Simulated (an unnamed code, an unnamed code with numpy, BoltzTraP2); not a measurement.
# MgCdTe2: electron mobility, acoustic against temperature, fitted and tested on a withheld row

System: MgCdTe2, 1 Mg, 1 Cd and 2 Te in the cell, space group P-4m2. Cell as run: a = 4.580, b = 4.580, c = 6.436 Å, angles 90.0, 90.0, 90.0°, 4 atoms. From the study “MgCdTe2: polar coupling, polarons and model mobilities”.

Method: DFT PBEsol, scalar-relativistic, plane waves, PAW (unnamed code). Settings shared by all rows: cutoff 420 eV. The relaxation-time mobilities include in-scattering, computed again from the inputs after a first pass without it. The continuum model cannot tell whether a carrier traps itself on a few atoms, as holes do in many halides and oxides. Two models stand side by side: the polaron model dresses the carrier and counts polar modes alone, while the relaxation-time model keeps the bare mass and adds acoustic and impurity scattering, so their mobilities need not agree. Hellwarth's formula also reads low where kT is well under the phonon energy, by about 3kT/2ħω. These are closed-form models on parabolic, isotropic bands, good for trends.

Models at n = N_ionised = 1e16 cm^-3; no intervalley or optical deformation scattering.

Results; the value marked ? is withheld:

| temperature (K) | electron mobility, acoustic (cm²/Vs) |
| --- | --- |
| 100 | 144000 |
| 150 | 78800 |
| 200 | 51300 |
| 300 | 27900 |
| 400 | ? |
| 500 | 13000 |
| 700 | 7850 |

**Question.** What electron mobility, acoustic should the row at temperature = 400 K hold? Fit a suitable law to the other rows.

**Law.** Phonon-limited mobilities often follow a power of the temperature over a limited range, a straight line of ln μ against ln T. Only rows from 200 K up are used. In symbols, ln μ = c0 + c1 ln T, with electron mobility, acoustic in cm²/Vs.

**Fit.** Least squares on 4 rows: the means are 5.94195 for ln T and 9.8807 for ln μ; the sums about the means are Sxx = 0.916402 and Sxy = -1.37267. So c1 = Sxy/Sxx = -1.4979 and c0 = 9.8807 − c1 × 5.94195 = 18.781.

| temperature (K) | ln T | ln μ | computed | fit | computed − fit |
| --- | --- | --- | --- | --- | --- |
| 200 | 5.2983 | 10.8454 | 51300 | 51260.5 | 39.5 |
| 300 | 5.7038 | 10.2364 | 27900 | 27925.0 | -25.0 |
| 500 | 6.2146 | 9.4727 | 13000 | 12992.8 | 7.2 |
| 700 | 6.5511 | 8.9683 | 7850 | 7848.7 | 1.3 |

The exponent is c1 = -1.5, so μ goes as T^-1.5 over this range. This recovers the T^(−3/2) law that the deformation-potential formula has built in.

**Prediction.** At temperature = 400 K, ln T = 5.9915, the fit gives ln μ = 9.8063, so the law predicts 18148.3 cm²/Vs. The computed value is 18200 cm²/Vs, 51.7 above the prediction (0.3 % of it). The row lies between fitted rows, so this is an interpolation.

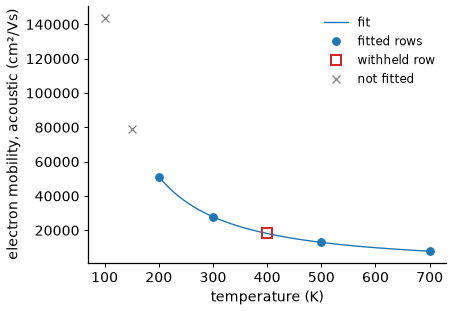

The rows, the fitted law and the withheld row.

Measured cost of this study's runs, whether or not they are used above (PBEsol, MgCdTe2, 4 atoms), all on 2 threads of AMD EPYC 9R45 (Zen 5), shared host:

| program | run | k-mesh | cutoff | dense mesh | runs | wall time |
| --- | --- | --- | --- | --- | --- | --- |
| unnamed code | SCF | 4×4×4 | 420 eV | – | 1 | 1.1 s |
| unnamed code | cell relaxation | 6×6×4 | 420 eV | – | 2 | 6.9 to 9.1 s each |
| unnamed code | SCF | 6×6×4 | 420 eV | – | 1 | 1.7 s |
| unnamed code | SCF, dense-mesh levels and bands, from a saved state | 6×6×4 | 420 eV | 12×12×10 | 1 | 12 s |
| unnamed code | SCF and states at listed k-points, from a saved state | 6×6×4 | 420 eV | – | 1 | 13 s |
| BoltzTraP2 | BoltzTraP2 interpolation and integration | – | – | 12×12×10 | 1 | 2.4 s |
| unnamed code | relaxation of atoms and states at listed k-points | 6×6×4 | 420 eV | – | 6 | 5.6 to 11 s each |
| unnamed code | relaxation of atoms | 6×6×4 | 420 eV | – | 1 | 8 s |
| unnamed code | DFPT phonons | 6×6×4 | 420 eV | – | 1 | 61 s |

[Hosts, paths, dates, database ids (printed as entryN), source tags and the programs' standing remarks are cut or masked in the printed files.]
